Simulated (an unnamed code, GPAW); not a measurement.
# Energy-loss spectra of TlSe (model structure) at finite momentum

What would EELS show for TlSe (model structure) at finite q? The structure is a model built here, which may or may not match a known phase. The cell is first relaxed with the unnamed code.

Program: GPAW 26.7.0. Level of theory: DFT, revPBE, plane-wave PAW (GPAW data sets), scalar-relativistic, RPA, finite momentum transfer. Results are calculated unless marked as measured.

## 1. Set-up

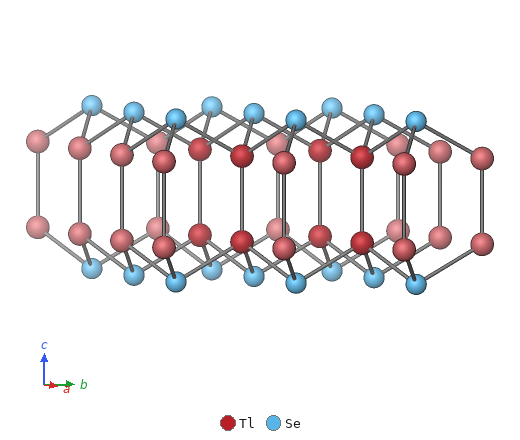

The cell as given, from the side, with the c axis up (thallium red, selenium blue). 2×2×1 cells are drawn. Some periodic images of atoms are drawn too.

The cell holds 4 atoms: 2 Tl and 2 Se. Cell: a = 4.041 Å, b = 4.041 Å, c = 34.626 Å, α = 90.0°, β = 90.0°, γ = 60.0°. All In replaced by Tl in a single layer of InSe. Vacuum lies along c. The height across the vacuum is the one that the program set for its solve, not the one typed.

Structure file:

```cif
data_structure
_symmetry_space_group_name_H-M 'P 1'
_symmetry_Int_Tables_number 1
_cell_length_a 4.0412
_cell_length_b 4.0412
_cell_length_c 34.6258
_cell_angle_alpha 90.000
_cell_angle_beta 90.000
_cell_angle_gamma 60.000
_cell_volume 489.73
loop_
_atom_site_label
_atom_site_type_symbol
_atom_site_fract_x
_atom_site_fract_y
_atom_site_fract_z
_atom_site_occupancy
Tl1 Tl 0.66667 0.66667 0.26731 1
Tl2 Tl 0.66667 0.66667 0.34961 1
Se3 Se 0.00000 0.00000 0.38657 1
Se4 Se 0.00000 0.00000 0.23024 1
```

## 2. Relaxation

The structure was built or cut out here, so it is relaxed before any spectrum is computed.

This step: DFT, revPBE, plane-wave PAW, default files, scalar-relativistic, relaxation (unnamed code).

input.yaml

```yaml
crystal:
  lattice:
    - [4.0412213765, -2.9e-09, 0.0]
    - [2.0206106908, 3.4998003729, 0.0]
    - [0.0, 0.0, 21.357712]
  atoms:
    - { symbol: Tl, position: [0.6666666667, 0.6666666667, 0.43336588] }
    - { symbol: Tl, position: [0.6666666667, 0.6666666667, 0.56679382] }
    - { symbol: Se, position: [0.0, 0.0, 0.62672062] }
    - { symbol: Se, position: [0.0, 0.0, 0.37327938] }
  periodic: [true, true, false]
kpoints:
  mp_grid: { grid: [6, 6, 1] }
scf:
  occupations: { method: fermi_dirac, width: 0.05 }
hamiltonian:
  xc: revpbe
output:
  forces: true
  stress: true
relax:
  f_tol: 0.02
  max_steps: 50
  cell: {}
```

Launch:

```bash
> dft run input.yaml --threads 1 --pin off --max-ram 4096MiB --backend cpu --events-out ev --progress --plain --runs-dir out
```

Numbers of over 12 decimals in the logs are rounded to 6 here.

The log of the run:

```text
[...]
F+E_penalty+E_count = -33857.24183894 eV   max|allowed force component| = 1.029e-3 eV/Å   (the final SCF, on the basis selected at the relaxed cell)
  cell:  # Å, volume = 558.2043 Å³
    - [4.314506, -3.1198572447290326e-9, 0]
    - [2.157253, 3.736471, 0]
    - [0, 0, 34.625850]
  atoms:
    - { symbol: Tl, position: [0.666667, 0.666667, 0.265755] }
    - { symbol: Tl, position: [0.666667, 0.666667, 0.351108] }
    - { symbol: Se, position: [0, 0, 0.387678] }
    - { symbol: Se, position: [0, 0, 0.229185] }
[key lines of the parts left out:]
SCF converged after 11 iterations
Free energy (F): -33857.241839 eV
Fermi energy:    -5.554514 eV
P = ½ c Tr σ = 0.0249 N/m
```

Run time: 55 s. Hardware: 1 thread of Arm Neoverse V2, shared host; peak memory 0.59 GiB.

With the open boundary the program solves in a cell lengthened to 34.6 Å along the normal; volumes below are of that cell.

Relaxation path:

| step | energy less that of the first step (eV) | largest force component (eV/Å) | volume (Å³) |
| --- | --- | --- | --- |
| 1 | 0.0000 | 0.8852 | 489.73 |
| 2 | -0.1798 | 0.7559 | 511.67 |
| 3 | -0.2852 | 0.1562 | 535.45 |
| 4 | -0.3127 | 0.0347 | 551.87 |
| 5 | -0.3141 | 0.0005 | 558.20 |
| 6* | -0.3167 | 0.0010 | 558.20 |

Relaxation steps marked * repeat the geometry before them on a plane-wave basis chosen anew for their cell, so energy and pressure can jump there.

The run keeps the 6 symmetry operations that it works with, so distortions that break them were not tested.

| cell as run | before | after | change |
| --- | --- | --- | --- |
| a (Å) | 4.041 | 4.315 | +6.8 % |
| b (Å) | 4.041 | 4.315 | +6.8 % |

The atoms that moved most (Å, along periodic axes as changes of fractional coordinates times the final cell, across vacuum about the mean position):

| atom | dx | dy | dz | length |
| --- | --- | --- | --- | --- |
| Tl1 | 0.000 | 0.000 | -0.054 | 0.054 |
| Tl2 | 0.000 | 0.000 | 0.052 | 0.052 |
| Se3 | 0.000 | 0.000 | 0.038 | 0.038 |
| Se4 | 0.000 | 0.000 | -0.037 | 0.037 |

The relaxed structure:

```xyz
4
Lattice="4.3145 0.0000 0.0000 2.1573 3.7365 0.0000 0.0000 0.0000 34.6259" Properties=species:S:1:pos:R:3
Tl    4.3145    2.4910    9.2020
Tl    4.3145    2.4910   12.1574
Se    0.0000    0.0000   13.4237
Se    0.0000    0.0000    7.9357
```

The relaxation ends with a largest force component of 0.0010 eV/Å.

## 3. Ground state

The self-consistent density comes first; it also tells whether there is a gap, which decides the occupations and the need for a Drude term.

This step: DFT, revPBE, plane-wave PAW (GPAW data sets), scalar-relativistic, ground state (GPAW 26.7.0).

The cell differs from the one that the last finished run ended in (c 34.626 → 21.358 Å).

gs.py

```python
from ase import Atoms
from ase.dft.bandgap import bandgap
from gpaw import GPAW, PW, FermiDirac

atoms = Atoms(['Tl', 'Tl', 'Se', 'Se'],
              cell=[[4.314505551705, -0.000000003138, 0.000000000000],
                    [2.157252778570, 3.736471410977, 0.000000000000],
                    [0.000000000000, 0.000000000000, 21.357712000000]],
              scaled_positions=[[0.666666666667, 0.666666666667, 0.430810984750],
                                [0.666666666667, 0.666666666667, 0.569189015250],
                                [0.000000000000, 1.000000000000, 0.628477284500],
                                [0.000000000000, 0.000000000000, 0.371522715500]],
              pbc=[True, True, False])
atoms.calc = GPAW(mode=PW(500), xc='revPBE', kpts={'size': (6, 6, 1), 'gamma': True},
                  occupations=FermiDirac(0.05), maxiter=150, txt='gs.txt')
print('energy (eV)', atoms.get_potential_energy())
print('Fermi level (eV)', atoms.calc.get_fermi_level())
print('valence electrons', atoms.calc.get_number_of_electrons())
print('gap (eV)', bandgap(atoms.calc, output=None)[0])
print('direct gap (eV)', bandgap(atoms.calc, direct=True, output=None)[0])
atoms.calc.write('gs.gpw')
```

Launch:

```bash
> OMP_NUM_THREADS=1 python gs.py
```

The log of the run:

```text
__  _  _
 | _ |_)|_||  |
 |__||  | ||/\| - 26.7.0

Versions:
  Python: 3.12.14
  ASE:    3.29.0
  Numpy:  2.5.5
  Scipy:  1.18.1
  Libxc:  7.0.0

Input parameters:
  mode=PW(ecut=500.0),
  kpts=MonkhorstPack(size=(6, 6, 1), gamma=True),
  maxiter=150,
  occupations=Occupations(name='fermi-dirac', width=0.05, fixmagmom=False),
  xc=XC(name='revPBE')

Diagonalizing LCAO Hamiltonian
Converting LCAO to pw mode

[...]
|         24 |         3.679 |     0.000 |
|         25 |         3.679 |     0.000 |

Gap: 0.396 eV
Transition (v -> c):
  (s=0, k=1, n=18, [0.17, 0.17, 0.00]) -> (s=0, k=0, n=19, [0.00, 0.00, 0.00])
Direct/indirect transitions are different
Direct gap: 0.475 eV
Transition at: (s=0, k=0, n=18, [0.00, 0.00, 0.00])
vacuum-level: 3.627  # V

--- standard output ---
energy (eV) -11.694082
Fermi level (eV) -1.925650
valence electrons 38.0
gap (eV) 0.396249
direct gap (eV) 0.474672
[key lines of the parts left out:]
Converged in 10 steps
Free energy:     -11.694734
dipole moment: (-43.975949, -25.389526, 0.000175)  # |e|*Ang
```

Numbers from this step:

* energy: -11.69 eV
* Fermi energy: -1.926 eV
* gap on the k-mesh: 0.3962 eV
* direct gap on the mesh: 0.4747 eV
* electrons: 38

There is a gap, 0.40 eV on this mesh (points off the mesh can give less).

## 4. Bands for the response

At the fixed density, many empty bands are solved on the mesh of the response, since the spectrum sums over them.

This step: DFT, revPBE, plane-wave PAW (GPAW data sets), scalar-relativistic, bands at fixed density (GPAW 26.7.0).

nscf.py

```python
from ase.dft.bandgap import bandgap
from gpaw import GPAW, FermiDirac

calc = GPAW('gs.gpw').fixed_density(kpts={'size': (18, 18, 1), 'gamma': True}, nbands=78, convergence={'bands': 72},
                                    occupations=FermiDirac(0.001), txt='nscf.txt')
print('gap (eV)', bandgap(calc, output=None)[0])
print('direct gap (eV)', bandgap(calc, direct=True, output=None)[0])
print('top band over the Fermi level (eV)', min(calc.get_eigenvalues(kpt=k)[71] for k in range(len(calc.get_ibz_k_points()))) - calc.get_fermi_level())
calc.write('full.gpw', mode='all')
```

Launch:

```bash
> OMP_NUM_THREADS=1 python nscf.py
```

The log of the run:

```text
Diagonalizing LCAO Hamiltonian
Converting LCAO to pw mode
convergence criteria:
- Maximum integral of absolute [eigenst]ate change: 4e-08 eV^2 / valence electron
maximum number of iterations: 150

SCF iterations
|iter     |      energy | eigst |  dens |
|iter:   1||             | +3.55 |       |
|iter:   2||             | +2.17 |       |
|iter:   3||             | +1.35 |       |
[...]
|iter:  20||             | -6.85 |       |
|iter:  21||             | -7.21 |       |
|iter:  22||             | -7.51c|       |
SCF steps: 22
  __  _  _
 | _ |_)|_||  |
 |__||  | ||/\| - 26.7.0

Versions:
  Python: 3.12.14
  ASE:    3.29.0
  Numpy:  2.5.5
  Scipy:  1.18.1
  Libxc:  7.0.0

Input parameters:
  mode=PW(ecut=500.0),
  convergence={'bands': 72},
  gpts=array([ 24,  24, 112]),
  kpts=MonkhorstPack(size=(18, 18, 1), gamma=True),
  maxiter=150,
  nbands=78,
  occupations=Occupations(name='fermi-dirac', width=0.001, fixmagmom=False),
  parallel={},
  xc=XC(name='revPBE')

--- standard output ---
gap (eV) 0.382035
direct gap (eV) 0.474672
top band over the Fermi level (eV) 17.274821
```

This step gave:

- gap on the k-mesh: 0.3820 eV

## 5. Loss at finite momentum

At finite momentum transfer the loss function −Im 1/ε shows plasmons and single-particle transitions.

This step: DFT, revPBE, plane-wave PAW (GPAW data sets), scalar-relativistic, RPA, finite momentum transfer (GPAW 26.7.0).

eels.py

```python
import numpy as np
from gpaw.response.df import DielectricFunction

df = DielectricFunction('full.gpw', frequencies={'type': 'nonlinear', 'domega0': 0.03, 'omega2': 8},
                        ecut=50,
                        eta=0.05,
                        nbands=72,
                        truncation='2D',
                        txt='df.txt')
for i, q_c in enumerate([[0.0555555556, 0.0555555556, 0.0000000000], [0.1111111111, 0.1111111111, 0.0000000000], [0.2222222222, 0.2222222222, 0.0000000000], [0.3333333333, 0.3333333333, 0.0000000000], [0.5000000000, 0.5000000000, 0.0000000000]]):
    df.get_eels_spectrum(xc='RPA', q_c=np.array(q_c), filename=f'eels_{i}.csv')
```

Launch:

```bash
> OMP_NUM_THREADS=1 python eels.py
```

The log of the run:

```text
Using integrator: PointIntegrator
NonLinearFrequencyDescriptor(from 0.000 to 32.111 eV, 403 points)
Nonperiodic BCs:  [False False  True]
Using integrator: PointIntegrator
NonLinearFrequencyDescriptor(from 0.000 to 32.111 eV, 403 points)
Nonperiodic BCs:  [False False  True]

Calculating chi0 body with:
    Ground state adapter containing:
    Number of spins: 1
    Number of kpoints: 324
    Number of irreducible kpoints: 37
    Number of completely occupied states: 19
    Number of partially occupied states: 19

    Linear response parametrization:
    q_c: [0.0555555556, 0.0555555556, 0.0]
    Number of frequency points: 403
    Planewave cutoff: 50.0
    Number of bands: 72
    Number of planewaves: 293
    Broadening (eta): 0.05

Integrating chi0 body.

Symmetries of q_c:
    Direct symmetries (Uq -> q): 4
    Indirect symmetries (TUq -> q): 0
In total 4 allowed symmetries.

171 groups of equivalent kpoints. 47.222222% reduction.

Integral kind: spectral function
```

Numbers from this step:

```
centre of weight of the strongest loss peak in the window : 7.632 eV
```

The loss function −Im 1/ε(q,E) has structure finer than the step of the table below, so its rows give means over 2 eV, whole bins alone (the curve runs from 0 to 17.2 eV). Peaks (eV: height): q = 0.09 Å⁻¹ 4.4: 0.990, 5.4: 0.820, 7.7: 2.11, 9.8: 1.18; q = 0.19 Å⁻¹ 7.9: 1.13, 10.0: 0.983, 12.3: 0.845, 15.9: 0.604; q = 0.37 Å⁻¹ 8.0: 0.585, 10.2: 0.608, 12.4: 0.703, 16.0: 0.586; q = 0.56 Å⁻¹ 3.7: 0.280, 7.3: 0.384, 12.7: 0.506, 16.0: 0.500; q = 0.84 Å⁻¹ 3.8: 0.295, 10.6: 0.258, 12.5: 0.288, 16.1: 0.386.

The momentum lies along (0.87, 0.50, 0.00); shown as far as the bands summed reach, 17 eV; for a sheet the height is as the program scales it. The loss function −Im 1/ε(q,E) by energy loss; means over each step:

| energy loss (eV) | q = 0.09 Å⁻¹ | q = 0.19 Å⁻¹ | q = 0.37 Å⁻¹ | q = 0.56 Å⁻¹ | q = 0.84 Å⁻¹ |
| --- | --- | --- | --- | --- | --- |
| 2 | 0.153 | 0.0628 | 0.0252 | 0.0142 | 0.00882 |
| 4 | 0.512 | 0.250 | 0.140 | 0.111 | 0.0794 |
| 6 | 0.767 | 0.361 | 0.205 | 0.145 | 0.0930 |
| 8 | 1.43 | 0.886 | 0.446 | 0.294 | 0.179 |
| 10 | 0.866 | 0.808 | 0.507 | 0.338 | 0.220 |
| 12 | 0.558 | 0.656 | 0.578 | 0.431 | 0.264 |
| 14 | 0.301 | 0.356 | 0.396 | 0.356 | 0.237 |
| 16 | 0.347 | 0.386 | 0.410 | 0.401 | 0.341 |

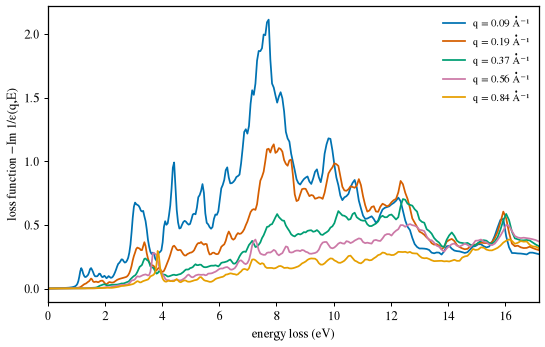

Loss function −Im 1/ε(q,E), plotted against energy loss.

## 6. Outcome

```json
{
 "centre of weight of the strongest loss peak in the window (loss at finite momentum, q = 0.09 per Å)": "7.63 eV"
}
```

What this shows: At q = 0.09 Å⁻¹ the loss function has distinct maxima near 4.4 eV, 5.4 eV, 7.7 eV and 9.8 eV. Heights and fine structure depend on the k-mesh and the broadening typed. Spin-orbit coupling is left out although heavy atoms are present. The window ends at 17 eV, and stronger loss can lie above it. Excitons are missing, and the revPBE gap shifts the onset of loss. Besides steps told in other documents, this task had 1 step that the program refused or didn't finish and 2 steps that ran out of time; those not told in a step above aren't shown.

[Machine, clock and banner lines and Python warnings are left out of the logs.]

[Logs are printed without paths, hosts, clocks, repeated set-up lines and the standing remarks that a program may print on its own settings, such as how far it seeks lower states.]

[Hosts, paths, dates, database ids (printed as entryN), source tags and the programs' standing remarks are cut or masked in the printed files.]
